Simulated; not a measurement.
# Formation energy of V_P in BP

A P vacancy (V_P) in BP (F4̄3m), in a supercell of 54 atoms, by r²SCAN. Formation energies are given under B-rich conditions. The solid line is the lowest formation energy, dotted lines continue each charge state, and the slope is the charge.

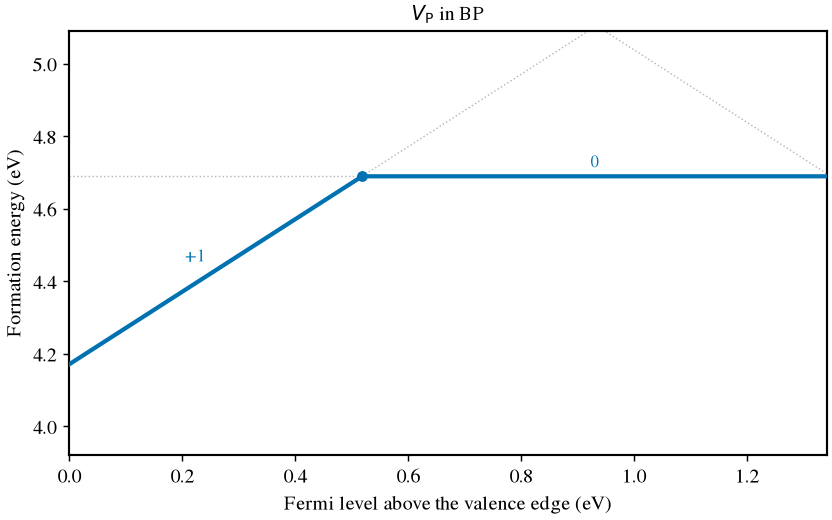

From the valence edge to the conduction edge the lowest charge state goes +1 → 0. The transition level is ε(+1/0) = 0.52 eV above the valence edge. ε(0/−1) lies less than 0.2 eV outside the gap, too little to rule it out inside.

Charge states from +3 to −1 were run. In charge states +3 and +2 carriers would sit in a band of the host, so they are left out. Charged states carry corrections for the periodic images and the potential's zero, of up to 0.66 eV. The gap is 1.34 eV in r²SCAN, as a rule still less than the measured one. Each limit is set by that element alone; where another compound of these elements is stable, the true range is narrower.

Unless a measurement is named, the values are calculated.

Measured cost of this study's runs, whether or not they are used above, all on 4 threads of Arm Neoverse V2, shared host:

| run | level | formula | atoms | charge | k-mesh | cutoff | runs | wall time |
| --- | --- | --- | --- | --- | --- | --- | --- | --- |
| relaxation of atoms | r2SCAN | B27P26 | 53 | -1 to +3 | 2×2×2 | 500 eV | 3 | 1.7 to 5.2 min each |
| relaxation of atoms | r2SCAN, spin-polarised | B27P26 | 53 | -1 to +3 | 2×2×2 | 500 eV | 4 | 4.9 to 11 min each |
| relaxation of atoms | r2SCAN | BP | 2 | 0 | 6×6×6 | 500 eV | 1 | 0.97 s |
| SCF, from a saved state | r2SCAN | B27P26 | 53 | -1 to +3 | 2×2×2 | 500 eV | 3 | 20 to 24 s each |
| SCF, from a saved state | r2SCAN, spin-polarised | B27P26 | 53 | 0 | 2×2×2 | 500 eV | 6 | 86 s to 1.8 min each |
| SCF and fields at the nuclei, from a saved state | r2SCAN, spin-polarised | B27P26 | 53 | -1 to +3 | 2×2×2 | 500 eV | 4 | 47 to 55 s each |
| SCF and bands | r2SCAN | BP | 2 | 0 | 6×6×6 | 500 eV | 1 | 1.7 s |
| place-levels (post-processing) | r2SCAN | B27P26 | 53 | 0 | – | – | 1 | 0.72 s |

Each time is that of one step. Some steps read the files of earlier runs, which need not all be listed here.
